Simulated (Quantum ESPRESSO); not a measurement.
## InP (F-43m): potentials for phonons

Wanted: the same phonon run on InP (F-43m) at several levels.

Program: Quantum ESPRESSO 7.5. Level of theory: DFT LDA, scalar-relativistic, plane waves, PseudoDojo norm-conserving pseudopotentials. Results are calculated unless marked as measured.

**Measured values to reproduce.**

For InP, zinc blende (B3) (undoped (001) wafer, vertical gradient freeze, not indented), “Effect of the Indentation Load on the Raman Spectra of the InP Crystal” (2022, pmc:9331096) gives, by confocal micro-Raman, 532 nm: Raman mode (TO) 306.9 ± 0.3 cm⁻¹ [TO mode is forbidden in backscattering from a (001) surface, so the line is weak].

Most raw output is cut from this account.

The database entry behind the starting cell differs from later determinations by our own check (0.1 to 0.3 % short, probably kX units), so it need not match the best structure at ambient conditions.

**1. Set-up**

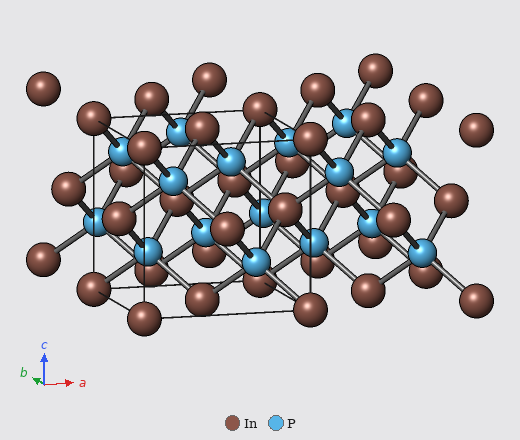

Start, viewed slightly off an axis; indium brown, phosphorus blue. 2×2×1 cells are drawn. This picture shows the conventional cell, with its axes. Bonds to atoms that aren't drawn are left out. Some periodic images of atoms are drawn too.

**2. A first look**

Before anything dear is run, a loose run with smearing shows whether this is a metal and how far the cell is from rest.

probe.in reads:

```
&CONTROL
  calculation = 'scf'
  prefix      = 'x'
  outdir      = './tmp'
  pseudo_dir  = './pseudo'
  tprnfor     = .true.
  tstress     = .true.
  verbosity   = 'high'
/
&SYSTEM
  ibrav       = 0
  nat         = 2
  ntyp        = 2
  ecutwfc     = 70.0
  occupations = 'smearing'
  smearing    = 'gaussian'
  degauss     = 0.01
/
&ELECTRONS
  conv_thr         = 1.0d-07
  mixing_beta      = 0.7
  electron_maxstep = 100
/
ATOMIC_SPECIES
 In    114.8180  In.upf
 P      30.9738  P.upf
CELL_PARAMETERS angstrom
    -2.930500000    0.000000000    2.930500000
     0.000000000    2.930500000    2.930500000
    -2.930500000    2.930500000    0.000000000
ATOMIC_POSITIONS crystal
 In     0.000000000   0.000000000   0.000000000
 P      0.250000000   0.250000000   0.250000000
K_POINTS automatic
 6 6 6 0 0 0
```

On the command line:

```bash
$ OMP_NUM_THREADS=1 mpirun -n 4 pw.x -nk 4 -in probe.in > probe.out
```

The job ended after 3.7 s (4 MPI ranks of Arm Neoverse V1, shared host).

Read from the output:

```yaml
volume_per_atom: 25.17 Å³
pressure: -1.393 GPa
gap_on_the_k_mesh: 0.4830 eV
```

A gap of 0.48 eV opens on this mesh, so the crystal is taken as an insulator; the start stands at -1.4 GPa.

**3. Relaxing the cell and atoms**

The relaxation runs at a cutoff a fifth above that of the response, since stress converges more slowly with the basis than frequencies do. Forces and stress are brought to rest with tight thresholds.

relax.in reads:

```
&CONTROL
  calculation   = 'vc-relax'
  prefix        = 'x'
  outdir        = './tmp'
  pseudo_dir    = './pseudo'
  tprnfor       = .true.
  tstress       = .true.
  forc_conv_thr = 2.0d-05
  etot_conv_thr = 1.0d-07
  nstep         = 40
/
&SYSTEM
  ibrav       = 0
  nat         = 2
  ntyp        = 2
  ecutwfc     = 84
  occupations = 'fixed'
  nbnd        = 11
/
&ELECTRONS
  conv_thr         = 1.0d-11
  mixing_beta      = 0.7
  electron_maxstep = 100
/
&IONS
/
&CELL
  press_conv_thr = 0.2
/
ATOMIC_SPECIES
 In    114.8180  In.upf
 P      30.9738  P.upf
CELL_PARAMETERS angstrom
    -2.930500000    0.000000000    2.930500000
     0.000000000    2.930500000    2.930500000
    -2.930500000    2.930500000    0.000000000
ATOMIC_POSITIONS crystal
 In     0.000000000   0.000000000   0.000000000
 P      0.250000000   0.250000000   0.250000000
K_POINTS automatic
 10 10 10 0 0 0
```

On the command line:

```bash
$ OMP_NUM_THREADS=1 mpirun -n 4 pw.x -nk 4 -in relax.in > relax.out
```

Run time: 60 s. Hardware: 4 MPI ranks; 4 min of CPU time.

The steps of the relaxation:

| step | energy less that of the first step (eV) | largest force (eV/Å) | pressure (GPa) | volume (Å³) |
| --- | --- | --- | --- | --- |
| 1 | 0.0000 | 0.0000 | -1.34 | 50.33 |
| 2 | -0.0024 | 0.0000 | -0.89 | 49.99 |
| 3 | -0.0041 | 0.0000 | -0.18 | 49.48 |
| 4 | -0.0042 | 0.0000 | 0.00 | 49.35 |
| 5 | -0.0042 | 0.0000 | 0.00 | 49.35 |
| 6 | -0.0042 | 0.0000 | 0.00 | 49.35 |

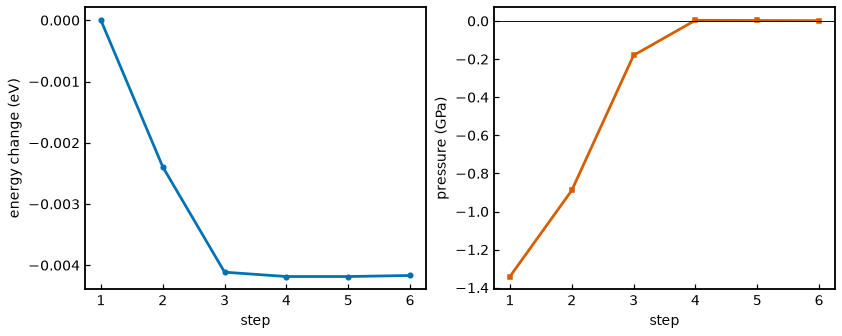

Energy and pressure along the relaxation.

| conventional cell, symmetrised | before | after | change |
| --- | --- | --- | --- |
| a (Å) | 5.861 | 5.823 | -0.7 % |
| b (Å) | 5.861 | 5.823 | -0.7 % |
| c (Å) | 5.861 | 5.823 | -0.7 % |
| volume (Å³/atom) | 25.17 | 24.68 | -2.0 % |

The relaxed structure:

```xyz
2
Lattice="-2.9113 0.0000 2.9113 0.0000 2.9113 2.9113 -2.9113 2.9113 0.0000" Properties=species:S:1:pos:R:3 pbc="T T T"
In    0.0000    0.0000    0.0000
P    -1.4556    1.4556    1.4556
```

The last row of the table of steps is pw.x's closing run on a basis chosen anew for the final cell, so its energy can jump.

Read from the output:

```yaml
volume_per_atom: 24.68 Å³
pressure: 0.002 GPa
gap_on_the_k_mesh: 0.5949 eV
```

The volume changes by -2.0 % from the cell with which this run began.

**4. Self-consistent run for the response**

Perturbation theory inherits every error of the wavefunctions, so the threshold is set near the limit of the arithmetic. With a gap, occupations are fixed, which also allows the response to an electric field.

scf.in reads:

```
&CONTROL
  calculation = 'scf'
  prefix      = 'x'
  outdir      = './tmp'
  pseudo_dir  = './pseudo'
  tprnfor     = .true.
  tstress     = .true.
/
&SYSTEM
  ibrav       = 0
  nat         = 2
  ntyp        = 2
  ecutwfc     = 70.0
  occupations = 'fixed'
  nbnd        = 11
/
&ELECTRONS
  conv_thr         = 1.0d-12
  mixing_beta      = 0.7
  electron_maxstep = 100
/
ATOMIC_SPECIES
 In    114.8180  In.upf
 P      30.9738  P.upf
CELL_PARAMETERS angstrom
    -2.911293196    0.000000000    2.911293196
     0.000000000    2.911293196    2.911293196
    -2.911293196    2.911293196    0.000000000
ATOMIC_POSITIONS crystal
 In     0.000000000   0.000000000   0.000000000
 P      0.250000000   0.250000000   0.250000000
K_POINTS automatic
 12 12 12 0 0 0
```

On the command line:

```bash
$ OMP_NUM_THREADS=1 mpirun -n 4 pw.x -nk 4 -in scf.in > scf.out
```

Wall time 18 s (4 MPI ranks).

Numbers from this step:

* pressure: 0.003000 GPa
* gap on the k-mesh: 0.5951 eV

The cell stands at 0.0030 GPa, close enough for phonons.

**5. Linear response at Γ**

At q = 0 one unit cell holds all displacements; symmetry groups them into irreducible representations that are solved one by one. The response to a field gives ε∞ and the Born charges, which polar modes need.

ph.in reads:

```
phonons
&INPUTPH
  prefix = 'x'
  outdir = './tmp'
  fildyn = 'g.dyn'
  tr2_ph = 1.0d-18
  epsil  = .true.
/
0.000000000000 0.000000000000 0.000000000000
```

On the command line:

```bash
$ OMP_NUM_THREADS=1 mpirun -n 4 ph.x -nk 4 -in ph.in > ph.out
```

The job ended after 7.2 min (4 MPI ranks).

This step gave:

```yaml
miss_of_the_charge_sum_rule: 0.02275 e
largest_acoustic_frequency_at_the_zone_centre_before_the_sum_rule: -0.64 cm⁻¹
highest_optical_zone_centre_mode_no_lo_to_term: 304.2 cm⁻¹
lowest_optical_zone_centre_mode: 304.2 cm⁻¹
mean_high_frequency_dielectric_constant: 13.17
largest_born_charge_in_size_third_of_the_trace: 2.492 e
```

Born charge (rows field, columns displacement), before the sum rule (e), principal values of the symmetric part by kind of site:

| atom | atoms with these values | low | middle | high | mean |
| --- | --- | --- | --- | --- | --- |
| In1 | 1 | 2.47 | 2.47 | 2.47 | 2.47 |
| P2 | 1 | -2.49 | -2.49 | -2.49 | -2.49 |

In full for P2:

```
-2.49  0.00  0.00
 0.00 -2.49  0.00
 0.00  0.00 -2.49
```

High-frequency dielectric tensor:

```
13.17  0.00  0.00
 0.00 13.17  0.00
 0.00  0.00 13.17
```

The acoustic modes at Γ come out as far as 0.6 cm⁻¹ from zero, where they should vanish, a small numerical error; the Born charges miss their sum rule by 0.023 e, which is fair.

**6. Zone-centre analysis**

A rigid shift of the crystal must cost nothing, but grids and finite bases break this; the acoustic sum rule is imposed before the matrix is diagonalised again. With Born charges the intensities follow, and the static dielectric tensor.

dynmat.in reads:

```
&INPUT
  fildyn = 'g.dyn'
  asr    = 'simple'
  fileig = 'dynmat.eig'
  lperm  = .true.
/
```

On the command line:

```bash
$ dynmat.x -in dynmat.in > dynmat.out
```

The job ended after 0.45 s (1 thread).

This step gave:

| Quantity | Value |
| --- | --- |
| mean static dielectric constant | 15.89 |

Unit eigenvectors of the mass-weighted matrix after the sum rule; no LO-TO term. The modes at Γ (shares of kinetic energy by element, %):

| mode | frequency (cm⁻¹) | symmetry | In % | P % |
| --- | --- | --- | --- | --- |
| 1 | 0.0 | acoustic | 79 | 21 |
| 2 | 0.0 | acoustic | 79 | 21 |
| 3 | 0.0 | acoustic | 79 | 21 |
| 4 | 304.2 | T2 | 21 | 79 |
| 5 | 304.2 | T2 | 21 | 79 |
| 6 | 304.2 | T2 | 21 | 79 |

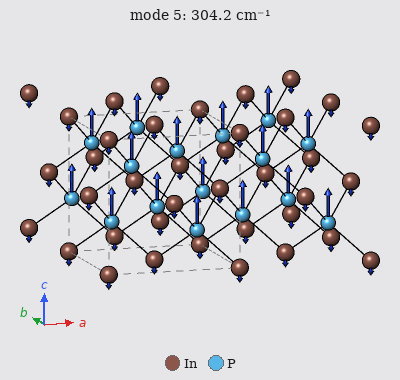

Displacement patterns of mode 5 at Γ; arrows are exaggerated. Bonds to atoms that aren't drawn are left out. 2×2×1 conventional cells are drawn. Some periodic images of atoms are drawn too.

Degenerate modes summed, no LO-TO term. Lines of the infrared spectrum (strongest = 100):

| position (cm⁻¹) | lines merged | label | IR intensity, relative |
| --- | --- | --- | --- |
| 304 | 3 | T2 | 100 |

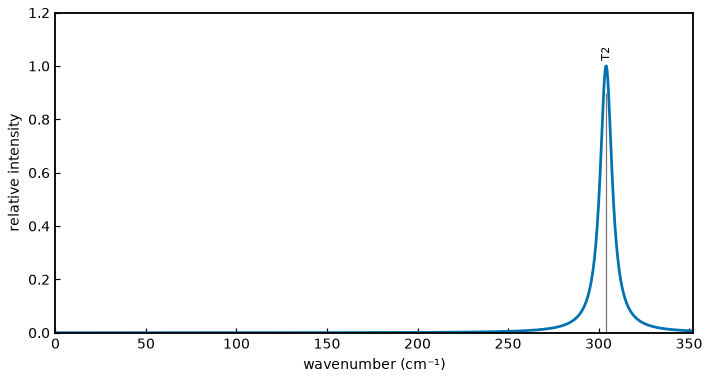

The infrared spectrum, broadened with Lorentzians of width 8 cm⁻¹; bars mark the lines.

Static dielectric tensor (ions relaxed, fixed cell):

```
15.89  0.00  0.00
 0.00 15.89  0.00
 0.00  0.00 15.89
```

The rule moves no optical mode by more than 0.1 cm⁻¹.

**7. The LO-TO splitting (1 0 0)**

A longitudinal polar mode sets up a macroscopic field that stiffens it; the term hangs on the direction from which q goes to zero.

dynmat.in reads:

```
&INPUT
  fildyn = 'g.dyn'
  asr    = 'simple'
  fileig = 'dynmat.eig'
  q(1)   = 1.0
  q(2)   = 0.0
  q(3)   = 0.0
/
```

On the command line:

```bash
$ dynmat.x -in dynmat.in > dynmat.out
```

Run time: 0.45 s. Hardware: 1 thread.

Numbers from this step:

* highest mode moved by the LO-TO term: 334.1 cm⁻¹

Zone-centre frequencies as printed; negative means imaginary. Modes:

| mode | frequency (cm⁻¹) |
| --- | --- |
| 1 | 0 |
| 2 | 0 |
| 3 | 0 |
| 4 | 304.2 |
| 5 | 304.2 |
| 6 | 334.1 |

The field moves one mode, from 304 to 334 cm⁻¹; the others stay.

**8. Relaxing the cell and atoms, LDA, JTH PAW**

Each level has its own equilibrium cell, and frequencies belong to that cell.

The potential files change with the level, under the same file names as before.

This step: DFT LDA, scalar-relativistic, plane waves, JTH PAW pseudopotentials (Quantum ESPRESSO 7.5).

Edit relax.in of step 3 so:

```diff
@@ -15,3 +15,4 @@
   ntyp        = 2
-  ecutwfc     = 84
+  ecutwfc     = 48
+  ecutrho     = 240.0
   occupations = 'fixed'
@@ -33,5 +34,5 @@
 CELL_PARAMETERS angstrom
-    -2.930500000    0.000000000    2.930500000
-     0.000000000    2.930500000    2.930500000
-    -2.930500000    2.930500000    0.000000000
+    -2.911293196    0.000000000    2.911293196
+     0.000000000    2.911293196    2.911293196
+    -2.911293196    2.911293196    0.000000000
 ATOMIC_POSITIONS crystal
```

On the command line:

```bash
$ OMP_NUM_THREADS=1 mpirun -n 4 pw.x -nk 4 -in relax.in > relax.out
```

Run time: 36 s. Hardware: 4 MPI ranks; 2.4 min of CPU time.

Little changed from the start: no atom moved by 0.005 Å and no cell edge by 0.1 %.

This step gave:

```
volume per atom   : 24.71 Å³
pressure          : -0.002 GPa
gap on the k-mesh : 0.5633 eV
```

**9. Self-consistent run for the response, LDA, JTH PAW**

Edit scf.in of step 4 so:

```diff
@@ -12,3 +12,4 @@
   ntyp        = 2
-  ecutwfc     = 70.0
+  ecutwfc     = 40.0
+  ecutrho     = 200.0
   occupations = 'fixed'
@@ -25,5 +26,5 @@
 CELL_PARAMETERS angstrom
-    -2.911293196    0.000000000    2.911293196
-     0.000000000    2.911293196    2.911293196
-    -2.911293196    2.911293196    0.000000000
+    -2.912680495    0.000000000    2.912680495
+     0.000000000    2.912680495    2.912680495
+    -2.912680495    2.912680495    0.000000000
 ATOMIC_POSITIONS crystal
```

On the command line:

```bash
$ OMP_NUM_THREADS=1 mpirun -n 4 pw.x -nk 4 -in scf.in > scf.out
```

Run time: 6.5 s. Hardware: 4 MPI ranks; 26 s of CPU time.

Read from the output:

| Item | Value |
| --- | --- |
| pressure | -0.3960 GPa |
| gap on the k-mesh | 0.5631 eV |

**10. Linear response at Γ, LDA, JTH PAW**

It starts from a fresh copy of the ground state of step 9.

ph.in is that of step 5.

On the command line:

```bash
$ OMP_NUM_THREADS=1 mpirun -n 4 ph.x -nk 4 -in ph.in > ph.out
```

It took 91 s on 4 MPI ranks; 6 min of CPU time.

Read from the output:

- miss of the charge sum rule: 0.01630 e
- largest acoustic frequency at the zone centre before the sum rule: 1.43 cm⁻¹
- highest optical zone-centre mode (no LO-TO term): 303.5 cm⁻¹
- lowest optical zone-centre mode: 303.5 cm⁻¹
- mean high-frequency dielectric constant: 13.63
- largest Born charge in size (third of the trace): 2.508 e

Born charge (rows field, columns displacement), before the sum rule (e), principal values of the symmetric part by kind of site:

| atom | atoms with these values | low | middle | high | mean |
| --- | --- | --- | --- | --- | --- |
| In1 | 1 | 2.49 | 2.49 | 2.49 | 2.49 |
| P2 | 1 | -2.51 | -2.51 | -2.51 | -2.51 |

In full for P2:

```
-2.51  0.00  0.00
 0.00 -2.51  0.00
 0.00  0.00 -2.51
```

The acoustic modes at Γ come out as far as 1.4 cm⁻¹ from zero, where they should vanish, a small numerical error; the Born charges miss their sum rule by 0.016 e, which is good.

**11. Zone-centre analysis, LDA, JTH PAW**

dynmat.in reads:

```
&INPUT
  fildyn = 'g.dyn'
  asr    = 'simple'
  fileig = 'dynmat.eig'
  lperm  = .true.
/
```

On the command line:

```bash
$ dynmat.x -in dynmat.in > dynmat.out
```

It took 0.46 s on 1 thread.

Read from the output:

```yaml
mean_static_dielectric_constant: 16.40
```

Unit eigenvectors of the mass-weighted matrix after the sum rule; no LO-TO term. Modes at Γ, with each element's share of the kinetic energy:

| mode | frequency (cm⁻¹) | symmetry | In % | P % |
| --- | --- | --- | --- | --- |
| 1 | 0.0 | acoustic | 79 | 21 |
| 2 | 0.0 | acoustic | 79 | 21 |
| 3 | 0.0 | acoustic | 79 | 21 |
| 4 | 303.5 | T2 | 21 | 79 |
| 5 | 303.5 | T2 | 21 | 79 |
| 6 | 303.5 | T2 | 21 | 79 |

With LDA and JTH PAW the highest optical mode lies at 303 cm⁻¹, -0.2 % from the first level, in a cell 0.1 % larger.

**12. The ladder**

Simple sum rule. Levels:

| functional | potentials | ecutwfc (Ry) | k mesh | volume (Å³/atom) | pressure (GPa) | gap (eV) | optical mode 1 (cm⁻¹) | optical mode 2 (cm⁻¹) | optical mode 3 (cm⁻¹) | mean ε∞ | CPU time (s) |
| --- | --- | --- | --- | --- | --- | --- | --- | --- | --- | --- | --- |
| LDA | PseudoDojo norm-conserving | 70 | 12x12x12 | 24.68 | 0 | 0.595 | 304.2 | 304.2 | 304.2 | 13.17 | 1800 |
| LDA | JTH PAW | 40 | 12x12x12 | 24.71 | -0.4 | 0.563 | 303.5 | 303.5 | 303.5 | 13.63 | 387.1 |

**13. Outcome**

| Property | Result |
| --- | --- |
| space group after relaxation | F-43m |
| volume per atom | 24.7 Å³ |
| gap on the k-mesh | 0.595 eV |
| highest optical zone-centre mode (no LO-TO term) | 304.2 cm⁻¹ |
| highest mode moved by the LO-TO term (probably not converged in the k mesh) | 334.1 cm⁻¹ |
| mean high-frequency dielectric constant (probably not converged in the k mesh) | 13.2 |
| largest Born charge in size (third of the trace) (probably not converged in the k mesh) | 2.49 e |
| mean static dielectric constant (probably not converged in the k mesh) | 15.9 |
| imaginary optical modes at the zone centre, first level (no q mesh in this session) | none |
| highest listed optical mode, LDA with PseudoDojo NC | 304.2 cm⁻¹ |
| highest listed optical mode, LDA with JTH PAW | 303.5 cm⁻¹ |

**Reading.** Counted from their means, the levels span 0.1 % in volume and 0.2 % in the highest listed mode, with one functional throughout. Left out of this account: PBE+D3(BJ) with GBRV ultrasoft, since it is gradient-corrected and no frozen-mode check or second program bears its response out; PBE with PseudoDojo NC, since it is gradient-corrected and no frozen-mode check or second program bears its response out; Wu-Cohen GGA with GBRV ultrasoft, since it is gradient-corrected and no frozen-mode check or second program bears its response out; vdW-DF-cx with GBRV ultrasoft, since it is gradient-corrected and no frozen-mode check or second program bears its response out. What is said of the levels holds for those shown. At the LDA level the optical modes of InP (F-43m) at the zone centre (no LO-TO term) lie at 304 cm⁻¹. Along the directions run, the highest mode that the macroscopic field moves lies at 334 cm⁻¹. Lattice motion raises the mean dielectric constant from 13.17 to 15.89. ε∞, the Born charges and what follows from them are probably not converged in the k mesh. The Lyddane-Sachs-Teller relation holds: (ωLO/ωTO)² is 1.21 and ε₀/ε∞ is 1.21. These are harmonic frequencies at zero temperature: anharmonic shifts and linewidths and thermal expansion are left out.

Comparison with the measured values:

```
             quantity  measured  LDA PseudoDojo norm-conserving, Quantum ESPRESSO  LDA JTH, Quantum ESPRESSO
Raman mode, TO (cm⁻¹)     306.9                                      304 (-0.9 %)               304 (-1.1 %)
```

Measured values from pmc:9331096 (2022).

**Verdict.** The Raman mode is off by -0.9 % at LDA PseudoDojo norm-conserving, Quantum ESPRESSO: good agreement. The grades are ours: good and fair within 3 and 7 % for the Raman mode. Zero-point motion and thermal expansion are not in the computed Raman mode. Limits of convergence are named above.

[Host names and launcher messages were left out of these logs when they were recorded.]

[Logs are printed without paths, hosts, clocks, repeated set-up lines and the standing remarks that a program may print on its own settings, such as how far it seeks lower states.]

[Hosts, paths, dates, database ids (printed as entryN), source tags and the programs' standing remarks are cut or masked in the printed files.]
